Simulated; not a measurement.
**Run report: TaN, geometry relaxation**

- system: TaN (8 atoms in the cell)
- method: DFT r2SCAN, scalar-relativistic, plane waves, PAW, no spin polarisation

The structure derives from an entry of the Crystallography Open Database. It belongs to a series of runs on one base structure; here: 0 of 4 N sites taken by As, cell and atoms relaxed. Figures and captions count atoms from 1; the log counts them from 0 in places.

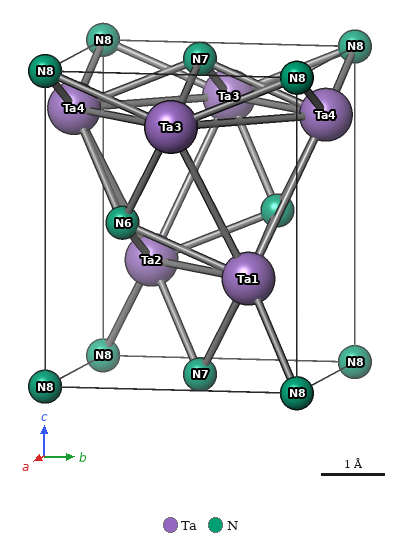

Fig. 1: The starting structure (ball-and-stick view of the cell of the calculation, seen slightly off an axis; atoms are numbered from 1 in the order of the input). An atom can appear more than once, as a periodic image.

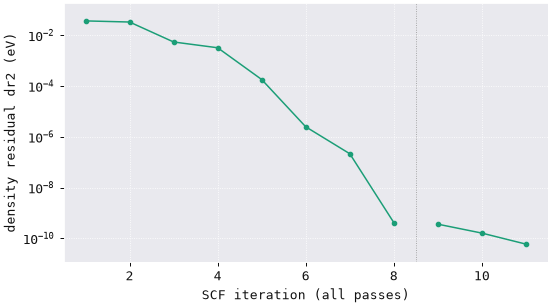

Fig. 2: Convergence of the self-consistent field: density residual dr2 against the SCF iteration. The dotted lines part the SCF passes of the relaxation: geometry steps, rejected trials and re-solves on a re-selected basis. The passes take 8 and 3 iterations.

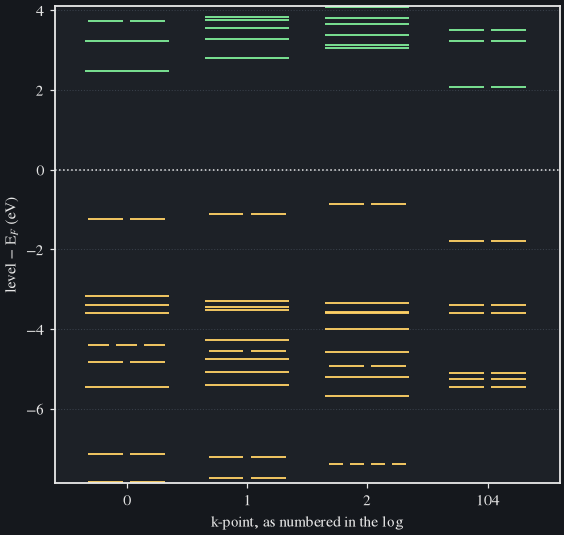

Fig. 3: Kohn–Sham levels near the Fermi level (dotted) at the few k-points that the log prints; levels within 0.02 eV of each other stand side by side. The system is metallic on the full mesh.

The input that produced these results follows, with the program's output.

## The input
```yaml
crystal:
  lattice:
    - [1.4680771635, -2.5427842365, 2.884618553]
    - [-1.4680771635, 2.5427842365, 2.884618553]
    - [-4.4042314904, -2.5427842365, 0.0]
  atoms:
    - { symbol: Ta, position: [0.75, 0.75, 0.3333333333] }
    - { symbol: Ta, position: [0.25, 0.25, 0.3333333333] }
    - { symbol: Ta, position: [0.0, 0.5, 0.8333333333] }
    - { symbol: Ta, position: [0.5, 0.0, 0.8333333333] }
    - { symbol: "N", position: [0.25, 0.75, 0.5] }
    - { symbol: "N", position: [0.75, 0.25, 0.5] }
    - { symbol: "N", position: [0.5, 0.5, 0.0] }
    - { symbol: "N", position: [0.0, 0.0, 0.0] }
basis:
  ecutwfc: 500
kpoints:
  mp_grid: { grid: [8, 8, 8] }
hamiltonian:
  xc: r2scan
scf:
  occupations: { method: gaussian, width: 0.1 }
output:
  forces: true
  stress: true
  eigenvalues: true
relax:
  adjacent_minimum: "off"
  f_tol: 0.015
  max_steps: 60
  cell: { stress_tol: 0.15 }
```

Launched with:
```bash
dft run input.yaml --threads 1 --pin off --max-ram 2560MiB --backend cpu --events-out ev --progress --plain --runs-dir out
```

## The program's output
```
Engine: dft, x86_64-unknown-linux-gnu
Pseudopotentials: kind: paw
Pseudopotential: Ta, paw, valence charge 13, recommended cutoff 500 eV (meta_gga), Ta.paw
Pseudopotential: N, paw, valence charge 5, recommended cutoff 500 eV (meta_gga), N.paw
Functional definition: r2SCAN
  parameter k0 = 0.174
  parameter k1 = 0.065
  parameter a1 = 4.9479
  exchange = r2scan_x(k0 = k0, k1 = k1, a1 = a1)
  correlation = r2scan_c
Crystal: 8 atoms, lattice volume = 86.146 Å³
Basis set: ecut = 500 eV, 2191 PW (Γ), exchange–correlation on 128×128×160 points (64 copies of the dense FFT grid, shifted against one another)
Bands: 44, of which v1, the nominal top of the filled ones, is band 36 counted from 1 (35 counted from 0)
Symmetry: 16 space group operations
Space group: P-6m2 (ITA 187), of the structure as read, at distance tolerance 4.4e-5 Å
k-points: 105 of 512 (time reversal used)
Non-local potential: Ta, projectors of the file, l = 0: 3, l = 1: 2, l = 2: 2, l = 3: 1
Non-local potential: N, projectors of the file, l = 0: 2, l = 1: 2, l = 2: 1
PAW form: soft (Blöchl's): semilocal exchange-correlation on the pseudo side does not see the compensation charge
PAW frozen core: Ta, regenerated for the run's functional (the file was generated under x = pbe(κ = 0.804, μ = 0.2195149727645171), c = pbe(β = 0.06672455060314922))
PAW frozen core: N, regenerated for the run's functional (the file was generated under x = pbe(κ = 0.804, μ = 0.2195149727645171), c = pbe(β = 0.06672455060314922))
PAW one-centre angular grid: Ta, 590 points (default); XC on 160 Gauss nodes
PAW one-centre angular grid: N, 302 points (default); XC on 160 Gauss nodes
Initial density: superposition of atomic densities (neutral atoms: chi_scale 0, normalization atom), corrected by the library's trained network
Initial wavefunctions: pseudopotential atomic-orbital guess
Functional: x = r2scan, c = r2scan; τ floored in thin density (d = 2e-4 eV/Å³)
SCF iter   1: F=—  HF=-41326.806622 eV  |F-HF|=—  |Δ(HF+E_count)|=         —  Δρ=1.12e-2  dr2=3.72e-2  dr2_τ=4.84e-1  ethr=1.77e-3  ⟨swp⟩=5.7  Hψ=18448  notcnv=0
preconditioner: auto → Resta (q_TF=auto, 2.648 Å⁻¹)  ε∞=7.0  [insulator: Δε(μ)=0.131 eV  Ē_g=10.359 eV  σ=0.100 eV  W_gap=0.64  n_scr=28 (ndim 8)  ℏωp=25.3 eV  f_vac=0.000  D(μ)=0.19/eV (n_scr^D=0)  ε∞_Penn≈7.0]
SCF iter   2: F=—  HF=-41327.203245 eV  |F-HF|=—  |Δ(HF+E_count)|=   3.97e-1  Δρ=8.44e-3  dr2=3.36e-2  dr2_τ=2.46e-3  ethr=5.16e-5  ⟨swp⟩=2.0  Hψ=9367  notcnv=0  defer=293
SCF iter   3: F=—  HF=-41327.213147 eV  |F-HF|=—  |Δ(HF+E_count)|=   9.90e-3  Δρ=3.79e-3  dr2=5.49e-3  dr2_τ=9.23e-4  ethr=4.67e-5  ⟨swp⟩=2.0  Hψ=6180  notcnv=0  defer=293
SCF iter   4: F=—  HF=-41327.217288 eV  |F-HF|=—  |Δ(HF+E_count)|=   4.14e-3  Δρ=1.90e-3  dr2=3.25e-3  dr2_τ=2.20e-4  ethr=7.62e-6  ⟨swp⟩=2.0  Hψ=6427  notcnv=0  defer=293
SCF iter   5: F=—  HF=-41327.216729 eV  |F-HF|=—  |Δ(HF+E_count)|=   5.59e-4  Δρ=4.27e-4  dr2=1.82e-4  dr2_τ=7.73e-6  ethr=4.51e-6  ⟨swp⟩=2.0  Hψ=6122  notcnv=0  defer=293
SCF iter   6: F=—  HF=-41327.216706 eV  |F-HF|=—  |Δ(HF+E_count)|=   2.32e-5  Δρ=5.25e-5  dr2=2.49e-6  dr2_τ=1.55e-7  ethr=2.52e-7  ⟨swp⟩=2.0  Hψ=6388  notcnv=0  defer=293
SCF iter   7: F=—  HF=-41327.216701 eV  |F-HF|=—  |Δ(HF+E_count)|=   4.62e-6  Δρ=1.54e-5  dr2=2.16e-7  dr2_τ=1.35e-8  ethr=3.46e-9  ⟨swp⟩=2.0  Hψ=6249  notcnv=0  defer=293
SCF iter   8: F=-41327.216701 eV  HF=-41327.216701 eV  |F-HF|=1.89e-10  |Δ(HF+E_count)|=   1.15e-8  Δρ=8.86e-7  dr2=4.16e-10  dr2_τ=7.40e-11  ethr=1.39e-10  ⟨swp⟩=11.8  Hψ=19647  notcnv=0
SCF 1 converged in 8 iterations: F = -41327.216701 eV  dr2 = 4.16e-10
  greatest PAW one-centre occupation: 0.998 electrons in one spin orbital (limit 2), on the Ta atom at site 3 (counted from 0), in its partial waves of l = 0
relax step   1: F+E_penalty+E_count = -41327.21670128 eV  Δ(F+E_penalty+E_count) = +0.000e0 eV  max|allowed force component| = 1.135e-3 eV/Å  Δτ_max = 0.0000 Å  P = -0.021 GPa  Ω = 86.146 Å³  (8 SCF iters, dr2 threshold 1.00e-7 eV, accepted)
Initial density: handed on by an earlier stage of this run
Initial wavefunctions: pseudopotential atomic-orbital guess (no wavefunctions were taken with the density)
iter 1 solved again at ethr=3.88e-8 eV; its pass at ethr=3.10e-3 eV (dr2=2.80e-5 eV) is discarded
SCF iter   1: F=—  HF=-41327.216692 eV  |F-HF|=—  |Δ(HF+E_count)|=         —  Δρ=9.08e-7  dr2=3.62e-10  dr2_τ=6.89e-11  ethr=3.88e-8  ⟨swp⟩=4.2  Hψ=33465  notcnv=0
eigensolver tolerance schedule: the retry pair's looser diagonalisation over-reported the residual by 77163.83 of it (diagonalisation noise at 28.98 of the residual, at the tolerance the schedule requests for it); recorded, not acted on — ethr = c·dr2/N_el stays at c = 1.0e-1
preconditioner: auto → Resta (q_TF=auto, 2.648 Å⁻¹)  ε∞=7.0  [insulator: Δε(μ)=0.139 eV  Ē_g=10.348 eV  σ=0.100 eV  W_gap=0.67  n_scr=28 (ndim 8)  ℏωp=25.3 eV  f_vac=0.000  D(μ)=0.16/eV (n_scr^D=0)  ε∞_Penn≈7.0]
SCF iter   2: F=—  HF=-41327.216701 eV  |F-HF|=—  |Δ(HF+E_count)|=   8.98e-6  Δρ=5.43e-7  dr2=1.61e-10  dr2_τ=1.59e-11  ethr=1.00e-12  ⟨swp⟩=10.2  Hψ=22261  notcnv=0
SCF iter   3: F=-41327.216701 eV  HF=-41327.216701 eV  |F-HF|=2.18e-11  |Δ(HF+E_count)|=  9.46e-11  Δρ=2.86e-7  dr2=5.92e-11  dr2_τ=2.12e-11  ethr=1.00e-12  ⟨swp⟩=2.8  Hψ=15441  notcnv=0
SCF 2 converged in 3 iterations: F = -41327.216701 eV  dr2 = 5.92e-11
relax step   2: F+E_penalty+E_count = -41327.21670128 eV  Δ(F+E_penalty+E_count) = -8.731e-11 eV  max|allowed force component| = 1.135e-3 eV/Å  Δτ_max = 0.0000 Å  P = -0.021 GPa  Ω = 86.146 Å³  stress off target by 4.73e-2 GPa  SCF on the basis re-selected at this cell (its energy is not comparable with the rows above)  (3 SCF iters)
basis re-selected at this cell: Δ(F+E_penalty+E_count) = -8.731e-11 eV, ΔP = +0.000 GPa vs the last step (what re-selecting the basis moved, of the pressure what is left beyond the Pulay correction that the steps carried, after the strain that the cell walked since its last selection, with what the two solves' SCF thresholds leave and, on support functions, any second-order correction that the steps lacked; it is no measure of the basis error at this ecutwfc). This SCF's stress stands 4.73e-2 GPa from its target on what of the cell is left free (relax.cell.stress_tol is 1.50e-1 GPa) and its largest allowed force component is 1.14e-3 eV/Å (relax.f_tol is 1.50e-2 eV/Å): within both
SCF converged after 3 iterations
Free energy (F): -41327.216701 eV
Harris-Foulkes:  -41327.216701 eV  (|F-HF|=2.18e-11)
Internal energy: -41327.215901 eV  (E = F + TS)
E sigma→0 (E₀):  -41327.216301 eV
Entropy (-TS):   -0.000801 eV (-0.100 meV/atom)
Fermi energy:    20.223550 eV
--- Per-component energies (eV) ---
  E_band       = -272.044855
  E_kinetic    = 2005.533867
  E_local      = -2412.870920  (includes V_loc(G=0)·N_el)
  E_nonlocal   = 237.759785
  E_hartree    = 815.434162
  E_xc         = -1063.389069
  E_vxc        = -1234.215279  (∫ρ·V_xc dr)
  E_paw        = -34208.685595  (= ΣΔE_a)
  E_vpaw       = -562.423413  (= ΣTr[D̂ρ^β])
  E_aug_tail   = 0.000326  (compensation charges beyond the density's cutoff)
  E_vtau       = 63.302384  (kinetic-family band-sum trace: ∫τ·v_τ [+ j·A + Jᵃ·Aᵃ] dr)
  E_ewald      = -6697.855078
  E_core_change = -3.143379  (= ΣΔE_core)
  E_smearing   = -0.000801  (= −TS)
  E_closure    = 0.000000  (closes the sum)
  Σ components = -41327.216701   (vs F -41327.216701, Δ=0.00e0)
--- Forces (eV/Å), atoms counted from 1 ---
  atom   1  Ta    -0.00113519    -0.00065540    -0.00000000
  atom   2  Ta    -0.00113519    -0.00065540    -0.00000000
  atom   3  Ta    -0.00113519    -0.00065540     0.00000000
  atom   4  Ta    -0.00113519    -0.00065540    -0.00000000
  atom   5  N      0.00113547     0.00065556    -0.00000000
  atom   6  N      0.00113547     0.00065556     0.00000000
  atom   7  N      0.00113547     0.00065556    -0.00000000
  atom   8  N      0.00113547     0.00065556    -0.00000000
  max |Σ_I F_I| component: 1.11e-6 eV/Å
--- Stress (GPa, compression-positive) ---
       -0.038745      -0.014743      -0.000000
       -0.014743      -0.021721       0.000000
        0.000000       0.000000      -0.002483
  P = ⅓ Tr σ = -0.0210 GPa (-0.210 kbar)
--- Band table (eV; the first three rows and the last of 105) ---
  k-point 0: bands = ["-50.1834", "-50.1005", "-50.0499", "-50.0499", "-16.6676", "-16.5222", "-16.5222", "-16.3077", "-16.3077", "-15.9288", "-15.9288", "-15.8528", "-15.8314", "-15.7044", "-15.5903", "-15.5902", "1.4394", "3.4543", "3.4543", "3.6856", "11.6224", "12.3825", "12.3825", "13.0975", "13.0975", "14.7636", "15.4037", "15.4037", "15.8242", "15.8242", "15.8321", "16.6180", "16.8168", "17.0572", "18.9883", "18.9883", "22.6985", "23.4607", "23.9562", "23.9562", "24.3778", "24.4747", "24.4747", "24.5876"]
  k-point 1: bands = ["-50.1802", "-50.1037", "-50.0499", "-50.0499", "-16.6296", "-16.5221", "-16.5221", "-16.3441", "-16.3441", "-15.8899", "-15.8899", "-15.8472", "-15.8225", "-15.7102", "-15.6347", "-15.5997", "1.5201", "3.4434", "3.4434", "3.5915", "11.7222", "12.5016", "12.5016", "13.0164", "13.0164", "14.8319", "15.1518", "15.4669", "15.6817", "15.6817", "15.9476", "16.6983", "16.7759", "16.9388", "19.1017", "19.1017", "23.0125", "23.4955", "23.7799", "23.9685", "24.0625", "24.4315", "24.5880", "24.6027"]
  k-point 2: bands = ["-50.1713", "-50.1127", "-50.0499", "-50.0499", "-16.5219", "-16.5219", "-16.5202", "-16.4131", "-16.4131", "-15.8313", "-15.8148", "-15.8148", "-15.7969", "-15.7596", "-15.7264", "-15.6264", "1.7507", "3.3292", "3.4174", "3.4174", "12.0154", "12.8319", "12.8319", "12.8407", "12.8407", "14.5507", "15.0317", "15.2873", "15.2873", "15.6442", "16.2381", "16.6232", "16.6527", "16.8846", "19.3628", "19.3628", "23.2826", "23.3521", "23.5959", "23.8694", "24.0200", "24.3110", "24.6384", "24.6384"]
  k-point 104: bands = ["-50.1005", "-50.1005", "-50.0901", "-50.0901", "-16.6676", "-16.6676", "-16.6635", "-16.6635", "-16.0147", "-16.0147", "-15.8314", "-15.8314", "-15.7044", "-15.7044", "-15.6215", "-15.6215", "3.6856", "3.6856", "3.7002", "3.7002", "11.6224", "11.6224", "11.9709", "11.9709", "14.7636", "14.7636", "14.9666", "14.9666", "15.1275", "15.1275", "16.6179", "16.6179", "16.8168", "16.8168", "18.4383", "18.4383", "22.2893", "22.2893", "23.4608", "23.4608", "23.7283", "23.7283", "24.3778", "24.3778"]
--- Relaxed structure (1 steps of the walk, 1 accepted, 1 SCFs on fresh bases) ---
  F+E_penalty+E_count = -41327.21670128 eV   max|allowed force component| = 1.135e-3 eV/Å   (the final SCF, on the basis selected at the relaxed cell)
  cell:  # Å, volume = 86.1463 Å³
    - [1.4680771634633092, -2.5427842365211837, 2.884618553]
    - [-1.4680771634633092, 2.5427842365211837, 2.884618553]
    - [-4.404231490363309, -2.5427842365635507, 0.0]
  atoms:
    - { symbol: Ta, position: [0.7499999999999999, 0.7499999999999999, 0.3333333332999999] }
    - { symbol: Ta, position: [0.24999999999999994, 0.24999999999999994, 0.3333333332999999] }
    - { symbol: Ta, position: [0.0, 0.4999999999999999, 0.8333333332999998] }
    - { symbol: Ta, position: [0.49999999999999994, -5.551115123125783e-17, 0.8333333332999999] }
    - { symbol: N, position: [0.24999999999999997, 0.7499999999999998, 0.4999999999999999] }
    - { symbol: N, position: [0.7499999999999998, 0.24999999999999994, 0.5] }
    - { symbol: N, position: [0.4999999999999999, 0.4999999999999999, 0.0] }
    - { symbol: N, position: [0.0, 0.0, 0.0] }
```

## Trajectory as extended XYZ (Å, eV, eV/Å), 2 frames, from step=1 to step=2
```
8
Lattice="1.4681 -2.5428 2.8846 -1.4681 2.5428 2.8846 -4.4042 -2.5428 0.0000" Properties=species:S:1:pos:R:3:forces:R:3 step=1 energy=-41327.21670 pressure_GPa=-0.02
Ta   -1.4681   -0.8476    4.3269   -0.0011  -0.0007   0.0000
Ta   -1.4681   -0.8476    1.4423   -0.0011  -0.0007   0.0000
Ta   -4.4042   -0.8476    1.4423   -0.0011  -0.0007   0.0000
Ta   -2.9362   -3.3904    1.4423   -0.0011  -0.0007   0.0000
N    -2.9362    0.0000    2.8846    0.0011   0.0007   0.0000
N    -1.4681   -2.5428    2.8846    0.0011   0.0007   0.0000
N     0.0000    0.0000    2.8846    0.0011   0.0007   0.0000
N     0.0000    0.0000    0.0000    0.0011   0.0007   0.0000
8
Lattice="1.4681 -2.5428 2.8846 -1.4681 2.5428 2.8846 -4.4042 -2.5428 0.0000" Properties=species:S:1:pos:R:3:forces:R:3 step=2 energy=-41327.21670 pressure_GPa=-0.02
Ta   -1.4681   -0.8476    4.3269   -0.0011  -0.0007   0.0000
Ta   -1.4681   -0.8476    1.4423   -0.0011  -0.0007   0.0000
Ta   -4.4042   -0.8476    1.4423   -0.0011  -0.0007   0.0000
Ta   -2.9362   -3.3904    1.4423   -0.0011  -0.0007   0.0000
N    -2.9362    0.0000    2.8846    0.0011   0.0007   0.0000
N    -1.4681   -2.5428    2.8846    0.0011   0.0007   0.0000
N     0.0000    0.0000    2.8846    0.0011   0.0007   0.0000
N     0.0000    0.0000    0.0000    0.0011   0.0007   0.0000
```

## Summary

| quantity | value |
| --- | --- |
| outcome | converged |
| space group (tolerance 0.01 Å) | P-6m2 (187) |
| electrons treated | 72 |
| free energy | −41327.2167 eV |
| Fermi energy | 20.224 eV |
| gap on the k-point mesh | none (metallic) |
| pressure | −0.02 GPa |
| final volume | 86.15 Å³ |
| largest force (length of the vector) at the end | 0.001 eV/Å |
| final cell | a = 4.116 Å, b = 4.116 Å, c = 5.086 Å, α = 90.00°, β = 90.00°, γ = 91.01° |
| hardware | 1 thread of AMD EPYC (Zen 3), 32 GiB of memory available, shared host |
| wall time | 2 min |
| peak memory | 0.77 GiB |

## Notes

Spin–orbit coupling is left out, which matters for Ta.
